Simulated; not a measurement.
## HfAsPd: an electron-density study

Space group P-62m; the calculation finds a residual pressure of about −10 GPa at this fixed cell. The cell comes from a database of computed structures, not from a measurement.

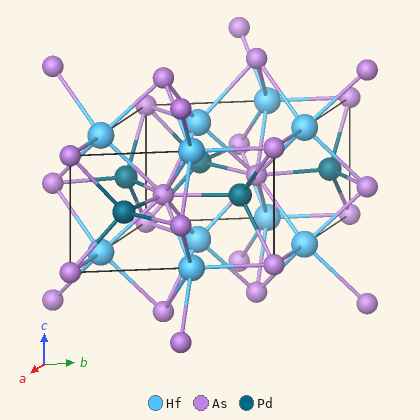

The conventional cell.

```cif
data_structure
_symmetry_space_group_name_H-M 'P 1'
_symmetry_Int_Tables_number 1
_cell_length_a 6.7400
_cell_length_b 6.7400
_cell_length_c 3.9617
_cell_angle_alpha 90.000
_cell_angle_beta 90.000
_cell_angle_gamma 120.000
_cell_volume 155.86
loop_
_atom_site_label
_atom_site_type_symbol
_atom_site_fract_x
_atom_site_fract_y
_atom_site_fract_z
_atom_site_occupancy
Hf1 Hf 0.59545 0.00000 0.00000 1
Hf2 Hf 0.00000 0.59545 0.00000 1
Hf3 Hf 0.40455 0.40455 0.00000 1
As1 As 0.33333 0.66667 0.50000 1
As2 As 0.66667 0.33333 0.50000 1
As3 As 0.00000 0.00000 0.00000 1
Pd1 Pd 0.26393 0.00000 0.50000 1
Pd2 Pd 0.00000 0.26393 0.50000 1
Pd3 Pd 0.73607 0.73607 0.50000 1
```

All numbers below come from DFT LDA, scalar-relativistic, plane waves, PAW.

Core electrons are frozen (PAW), so the maps are meaningful between the atoms, not at the nuclei.

### 1. Bonding charge

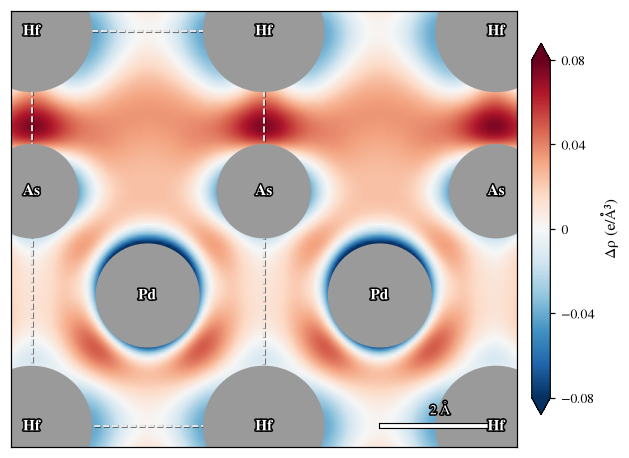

Density of the crystal less the sum of free-atom densities: a map on the (11̄0) plane of the conventional cell, with grey discs over the atomic cores. Cores are masked to 1.0 Å (Hf), 0.8 Å (As) and 0.9 Å (Pd).

Question: Read the map: where is density gained and where lost?

Answer: As–Pd (2.51 Å): Δρ is +0.05 e/Å³ at the midpoint (this contact isn't in the plane drawn).
As–Hf (2.73 Å): Δρ is +0.06 e/Å³ at the midpoint.
Hf–Pd (2.99 Å): Δρ is +0.04 e/Å³ at the midpoint.
Pd–Pd (3.08 Å): Δρ is +0.03 e/Å³ at the midpoint (this contact isn't in the plane drawn).
Over the whole cell, outside the masked cores, the largest gain, 0.07 e/Å³, lies 1.1 Å from an arsenic nucleus and 1.6 Å from a hafnium one, and the largest loss lies at the edge of the masked core of Pd.
In all about 0.25 e an atom is rearranged against the free atoms.
Bader charges: Hf +1.44, As −0.94 to −0.55 and Pd −0.63 e.

### 2. One group of states

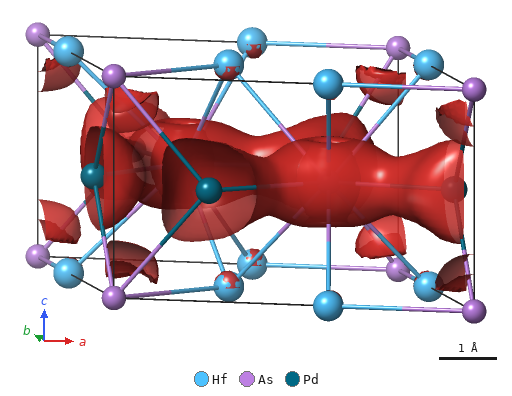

Density of the Kohn–Sham states from −7.2 to −4.8 eV about the Fermi level (the lower third of the occupied valence band), scaled to one electron a cell: red surface at 0.01 1/Å³, in the conventional cell seen slightly off an axis.

Question: Describe these states.

Answer: Projected on a minimal set of atomic orbitals (Löwdin), they are As 4p (40 %), Pd 4d (40 %) and Hf 5d (10 %). In space (atomic cells sized by Bader volumes) the density divides as Pd about 50 %, As about 35 % and Hf about 15 %.

### 3. Change of volume

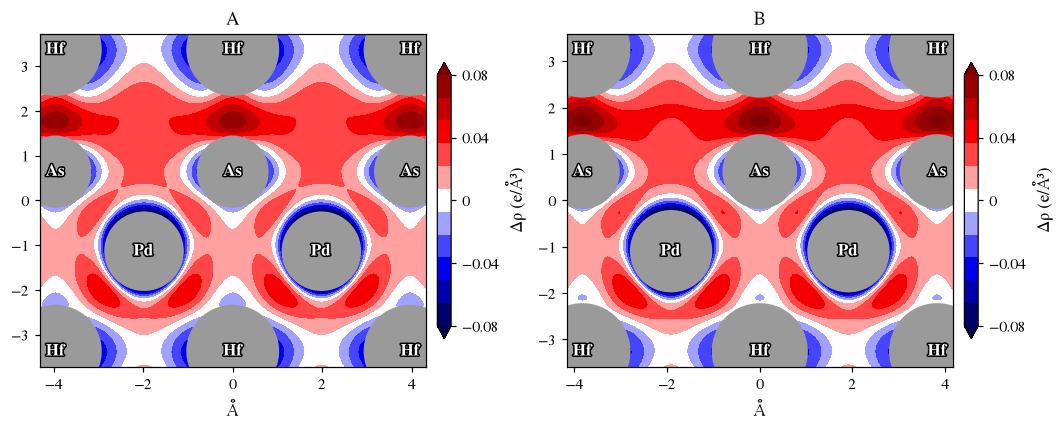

HfAsPd: deformation density on the (11̄0) plane of the conventional cell at two volumes, with the same fractional coordinates and one colour scale. Grey discs cover the cores. Panel B has 90 % of the volume of panel A.

Question: What changes between the database cell and the scaled one?

Answer: From A to B, As–Hf goes from 2.73 to 2.63 Å, and Δρ at its midpoint from +0.06 to +0.07 e/Å³. From A to B, Hf–Pd goes from 2.99 to 2.88 Å, and Δρ at its midpoint from +0.038 to +0.042 e/Å³. The pressure is −10 GPa in A and 8 GPa in B. Bader charges in A: Hf +1.44, As −0.94 to −0.55 and Pd −0.63 e; in B: Hf +1.41, As −0.88 to −0.51 and Pd −0.65 e. The rearranged charge is 0.25 e an atom in A and 0.25 e in B.

### 4. Putting it together

Charge passes from Hf (Pauling electronegativity 1.30, the largest loss an atom) to As (2.18, the largest gain), the direction that the scale predicts; the Bader charges fall short of whole formal charges, as they usually do. The two pressures give a mean stiffness −ΔP/Δln V of about 170 GPa over this range, with the atoms held at their fractional positions.

Run times: 2.2 min (base cell), 110 s (state densities) and 2.1 min (scaled cell), on 2 threads of Arm Neoverse N1 (shared host).
